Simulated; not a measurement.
# The hydrogen interstitial H_i (bond centre, by O) in In2O3 (R-3c) at charge −1, part 2 of 2

One charge state (−1) of a hydrogen interstitial in In2O3 (R-3c), run in a cell of 80 host atoms with 1 H put in.

Plane-wave PAW DFT, r2SCAN; relaxation and single points of a defect supercell at fixed charge in a uniform background.

So far: The structure; Relaxation, r2SCAN.

**2. Relaxation, r2SCAN (continued)**

Level of this step: plane-wave PAW DFT, r2SCAN; relaxation of all atoms of a defect supercell at fixed charge in a uniform background; PAW set soft_1.

The steps of the relaxation:

```csv
step,energy less that of the first step (eV),largest force component (eV/Å)
1,0.0000,32.3477
2,-7.0395,11.1558
3,-9.1711,3.4860
4,-9.7667,0.7066
5,-9.9117,0.6842
6,-10.0138,1.7558
7,-10.1571,1.9345
8,-10.3446,1.6651
9,-10.5651,1.6679
10,-10.7826,0.9249
11,-10.8528,0.1368
12,-10.8617,0.1487
13,-10.8532,0.5187
14,-10.8668,0.0266
15,-10.8671,0.0073
```

Relaxation step 13 was tried and not accepted.

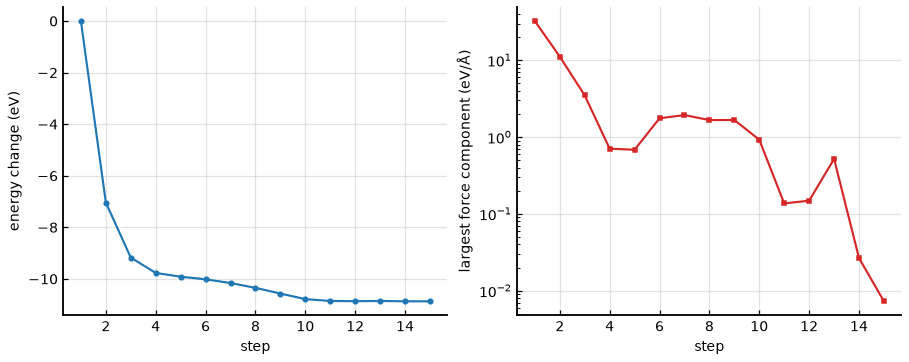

Energy and largest force along the relaxation.

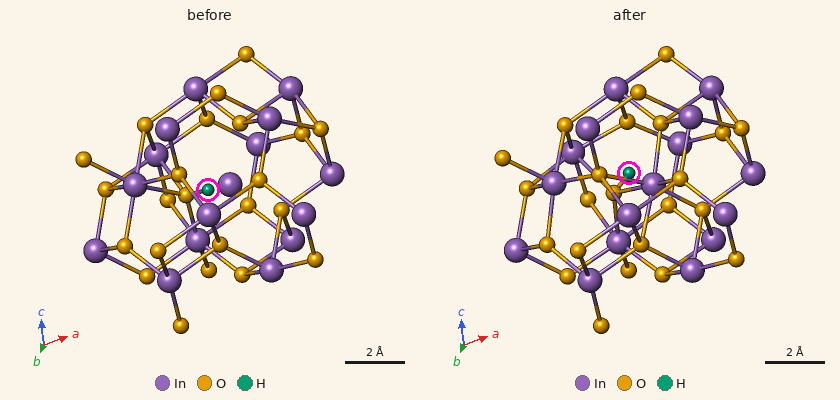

Before and after: the atoms that start within 5 Å of the centre. H81, which moves most, is ringed if it is among them.

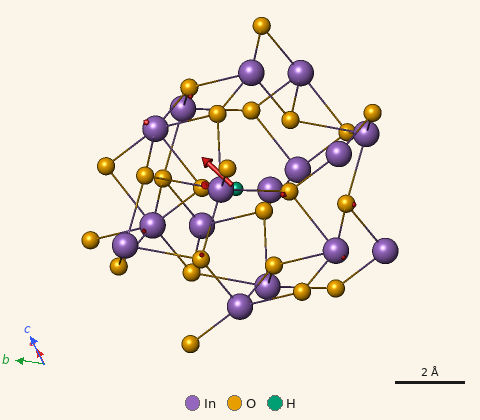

Displacements in the relaxation from the typed sites near the centre, scaled, the mean shift taken out; the longest in the cell stands for 1.38 Å.

The atoms that moved most (Å, from the sites as typed, ahead of the random displacement, the mean shift of all atoms taken out):

```csv
atom,dx,dy,dz,length
H81,-0.217,-0.231,1.343,1.380
O55,0.211,0.089,0.123,0.260
In53,0.143,0.034,-0.166,0.222
In12,-0.118,-0.099,0.084,0.176
O60,-0.036,0.097,-0.104,0.146
O79,0.059,-0.040,-0.108,0.129
O9,-0.059,-0.091,0.001,0.108
In74,-0.042,0.085,0.046,0.105
```

The largest force component ends at 0.0073 eV/Å, within the tolerance of 0.02 eV/Å. The energy fell by 10.87 eV, counted from the randomly displaced start.

Neighbours of H81 at the end:

```csv
atom,distance (Å)
O55,0.982
O60,1.983
In12,2.294
In53,2.381
O59,2.444
In74,2.563
In51,2.714
O57,2.796
O38,2.847
```

**3. Single point**

The relaxed structure is kept and the sampling changed to a 2×2×2 shifted mesh. This run also reports how far each state near the gap is spread.

The sampling is now a 2×2×2 shifted mesh.

Contents of qm1.point/input.yaml:

```yaml
crystal:
  checkpoint: "../qm1.relax.run"
  host: checkpoint
total_charge: -1
basis:
  ecutwfc: 500
  xc_grid: 2
hamiltonian:
  xc: r2scan
  pseudopotentials: { kind: paw, paw: { folder: soft_1 } }
kpoints:
  mp_grid: { grid: [2, 2, 2], shift: [0.5, 0.5, 0.5] }
scf:
  occupations: { method: fermi_dirac, width: 0.01 }
  max_iter: 80
output:
  forces: true
  eigenvalues: true
  charged_corrections:
    epsilon: [5.22, 5.22, 4.98]
    static_epsilon: [12.14, 12.14, 15.15]
    defect_position: [0.600903, 0.276779, 0.702655]
  eigenstates: { localisation: true }
  populations: true
  band_densities: [{ bands: [v1, v1] }, { bands: [c1, c1] }]
  write_density: true
  write_potential: true
  volumetric_format: npy
checkpoint:
  read: "../qm1.relax.run"
  write: "../qm1.point.run"
  compress: false
  write_wavefunctions: false
  write_every: 100000
```

Run with:

```bash
$ dft run input.yaml --threads 4 --pin off --max-ram 15073MiB --backend cpu --events-out ev --progress --plain --runs-dir out
```

Numbers of over 12 decimals in the logs are rounded to 6 here.

Output:

```text
[...]
crystal.checkpoint: the structure is that of <dir>, a `relax` run, at its step 15: its result, under r2scan at a charge of -1 e; 81 atoms read, 0 with a starting moment; crystal.structure_sha256 for this input is
[...]
Crystal: 81 atoms, lattice volume = 1020.616 Å³
Basis set: ecut = 500 eV, 25859 PW (Γ), exchange–correlation on 180×180×180 points (8 copies of the dense FFT grid, shifted against one another)
Bands: 434, of which v1, the nominal top of the filled ones, is band 353 counted from 1 (352 counted from 0)
Symmetry: 1 space group operations
[...]
k-points: 4 of 8 (time reversal used)
[...]
Stability of the state it starts from, as read at its close in the unpolarized treatment: not read negative (Ritz values of 1 − χ₀K, real part plus size of imaginary part, from 1.0 to 1.7, by its mixing steps under no symmetry)
[...]
SCF iter   6: F=-206897.037877 eV  HF=-206897.037877 eV  |F-HF|=8.73e-9  |Δ(HF+E_count)|=   1.21e-8  Δρ=2.09e-6  dr2=3.55e-8  dr2_τ=4.02e-9  ethr=1.42e-11  ⟨swp⟩=11.0  Hψ=10867  notcnv=0
SCF 1 converged in 6 iterations: F = -206897.037877 eV  dr2 = 3.55e-8
[...]
SCF converged after 6 iterations
Free energy (F): -206897.037877 eV
[...]
Internal energy: -206897.037877 eV  (E = F + TS)
E sigma→0 (E₀):  -206897.037877 eV
Fermi energy:    12.002280 eV
[...]
--- Forces (eV/Å), atoms counted from 1 ---
  atom   1  In     0.00316914     0.00615604    -0.00448066
  atom   2  In    -0.00270749    -0.00260348     0.00490904
  [... 3 atoms left out ...]
  atom   6  O     -0.00083022     0.00803946     0.00643323
  [... 4 atoms left out ...]
  atom  11  In     0.00187948     0.00010349    -0.00207497
  [... 6 atoms left out ...]
  atom  18  O      0.02260994     0.01415720    -0.00838773
  [... 31 atoms left out ...]
  atom  50  O      0.01312426    -0.00606794     0.00361221
  [... 2 atoms left out ...]
  atom  53  In    -0.00901181    -0.00738782     0.00399544
  [... 1 atom left out ...]
  atom  55  O      0.00029584     0.00031067    -0.01711054
  atom  56  O     -0.00541763     0.01678152     0.00372789
  atom  57  O      0.02687440     0.00326403     0.00076101
  [... 16 atoms left out ...]
  atom  74  In    -0.00510666    -0.00967003    -0.00448275
  [... 6 atoms left out ...]
  atom  81  H      0.00611598    -0.00382806     0.00941536
  max |Σ_I F_I| component: 8.15e-4 eV/Å
[...]
F Makov-Payne    = n/a  (the rows are of the electrons' constant alone; dft place-levels tells what screens the charge)
[...]
--- Band table (eV) ---
[...]
[... further k-points left out ...]
--- Löwdin populations: 81 sites ---
  site symbol       q [e]
     0     In     11.7734
     1     In     11.7750
  [... 3 atoms left out ...]
     5      O      6.7872
  [... 4 atoms left out ...]
    10     In     11.7762
  [... 6 atoms left out ...]
    17      O      6.7901
  [... 31 atoms left out ...]
    49      O      6.7938
  [... 2 atoms left out ...]
    52     In     11.7770
  [... 1 atom left out ...]
    54      O      6.6991
    55      O      6.7961
    56      O      6.7948
  [... 16 atoms left out ...]
    73     In     11.7705
  [... 6 atoms left out ...]
    80      H      0.6372
  spilling = 0.003713 (of n_electrons = 706.000000)
--- Band densities, each state counted as filled ---
  window                                       electrons  max residual (eV)  cut levels
  bands: [v1, v1]                               2.000000             1.1e-9           0
  bands: [c1, c1]                               2.000000             1.1e-4           0
```

Elapsed: 4 min, on 4 threads of Arm Neoverse V2, shared host; peak memory 9.6 GiB; 15 min of CPU time.

Reading the cycles: dr2 is the Hartree energy of the density residual (eV), the measure of convergence; HF is the Harris–Foulkes estimate of the energy, which meets the free energy F at convergence.

Under r2SCAN at a 2×2×2 shifted mesh the largest force component on this structure is 0.03 eV/Å.

From eigenstates.tsv, first k-point; energies on the run's zero. The participation number counts the atoms that a state is spread over, of 81; bands count from 0.

```csv
spin,band,energy (eV),occupation,participation,largest share on,share
both,347,8.439,2.00,43.8,O56,0.04
both,348,8.451,2.00,40.0,O20,0.05
both,349,8.467,2.00,37.2,O30,0.07
both,350,8.479,2.00,42.7,O35,0.04
both,351,8.489,2.00,35.4,O10,0.06
both,352,10.700,2.00,80.4,In11,0.02
both,353,12.531,0.00,79.9,In12,0.02
both,354,13.774,0.00,50.0,In11,0.06
both,355,13.831,0.00,66.1,In24,0.03
both,356,13.837,0.00,62.7,In74,0.04
both,357,14.038,0.00,67.3,In11,0.04
```

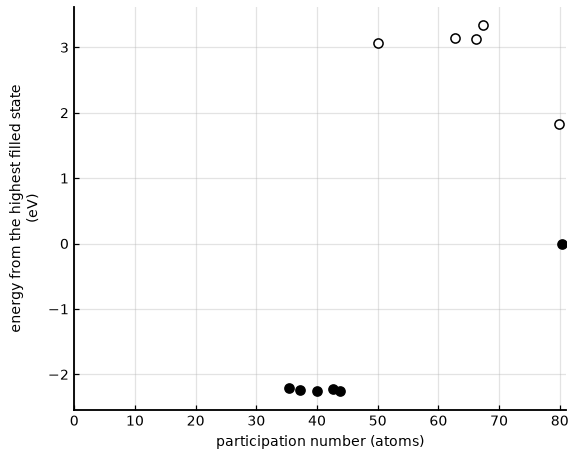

States next to the filling edge at the first k-point: energy against spread. Filled marks are occupied, open marks empty.

Under r2SCAN at the first k-point of a 2×2×2 shifted mesh, the highest filled state is spread over 80 of 81 atoms, and the lowest empty one, 1.83 eV above it, is spread over 80 of 81 atoms.

Valence electrons by atom (Löwdin), nearest atoms first, with the excess over far atoms of the same element, which can also hold differences between inequivalent host sites (the log counts sites from 0):

```csv
atom,distance from the centre (Å),electrons,excess
O55,0.94,6.699,-0.092
In53,1.27,11.777,0.002
H81,1.38,0.637,-
O18,2.40,6.790,-0.001
O50,2.55,6.794,0.002
O57,2.60,6.795,0.003
O56,2.62,6.796,0.005
In11,2.64,11.776,0.001
```

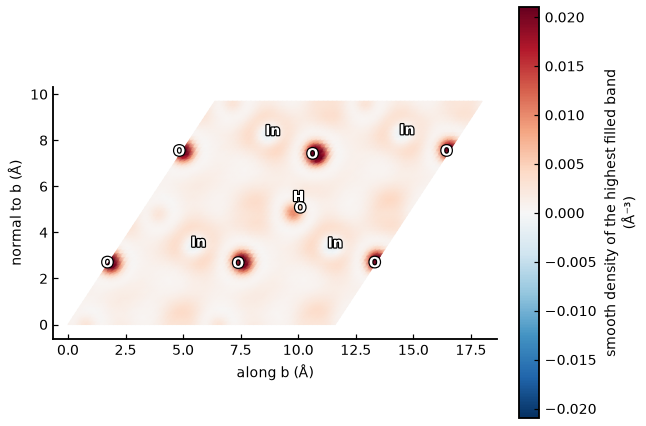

Smooth density of the highest filled band in the bc plane at fractional x = 0.601, through the centre, with atoms of In and O and H within 0.45 Å of it.

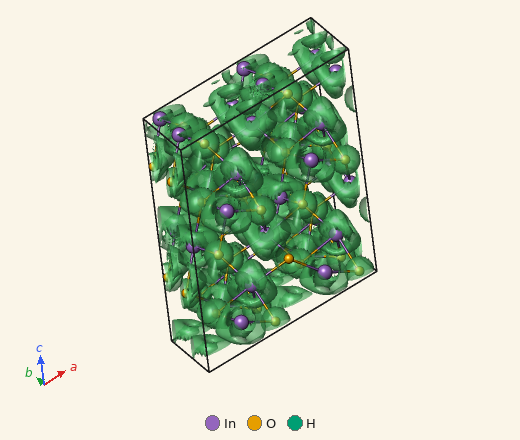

Surfaces of smooth density of the highest filled band = ±0.0026 Å⁻³, which hold about 50 % of the integral of its size. The two colours are the two signs.

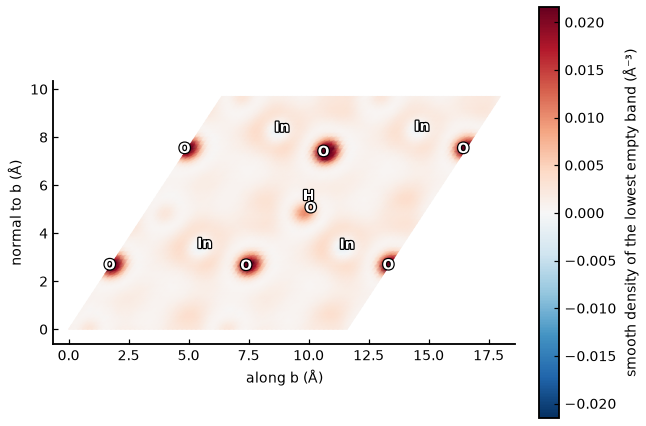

Smooth density of the lowest empty band in the bc plane at fractional x = 0.601, through the centre, with atoms of In and O and H within 0.45 Å of it.

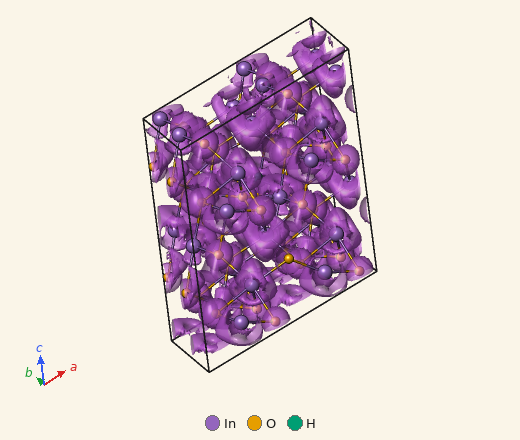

Surfaces of smooth density of the lowest empty band = ±0.0026 Å⁻³, which hold about 50 % of the integral of its size. The two colours are the two signs.

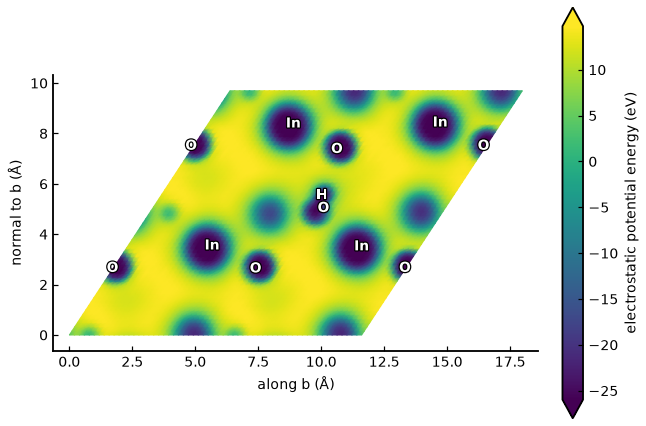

Electrostatic potential energy in the bc plane at fractional x = 0.601, through the centre, with atoms of In and O and H within 0.45 Å of it. With pseudopotentials it is smooth inside the atoms' cores, unlike the true potential.

**4. Summary of results**

```
charge                                                                 : −1
total moment                                                           : none, the run has no spin polarisation
energy gained in the first finished relaxation of this state as set up : 10.87 eV, from the start as set up
largest displacement from the places given at the start                : 1.38 Å
neighbours of H81                                                      : O 0.98, O 1.98, In 2.29, In 2.38, O 2.44, In 2.56 Å
highest filled state at the first k-point                              : spread over 80 of 81 atoms
lowest empty state at the first k-point                                : 1.83 eV above it, spread over 80 of 81 atoms
```

What this shows: At charge −1 the cell relaxes by 10.87 eV from its start (a figure that depends in part on that start) in its first finished relaxation; after the last one (r2SCAN) atoms stand up to 1.38 Å from the places given at the start; at the first k-point the highest filled state is spread over 80 of 81 atoms and the lowest empty one lies 1.83 eV above it. The energy fell by 10.867 eV from the randomly displaced start; against the sites as typed, H81 ends farthest off, by 1.38 Å, once the mean shift is taken out. H81 ends 1.38 Å from where it was put, so the defect's name tells the start alone. What this leaves open: r2SCAN makes the gap too small and tends to spread out bound carriers; spin–orbit coupling, which can matter with heavy atoms, is left out.

[Logs are printed without paths, hosts, clocks, repeated set-up lines and the standing remarks that a program may print on its own settings, such as how far it seeks lower states.]

[Hosts, paths, dates, database ids (printed as entryN), source tags and the programs' standing remarks are cut or masked in the printed files.]

[A defect's name tells the site on which it was built; relaxed atoms can leave that site.]

[For some hosts the program warned that the k-mesh of the response run may be too coarse for force constants and the static dielectric constant; such warnings are not shown here.]
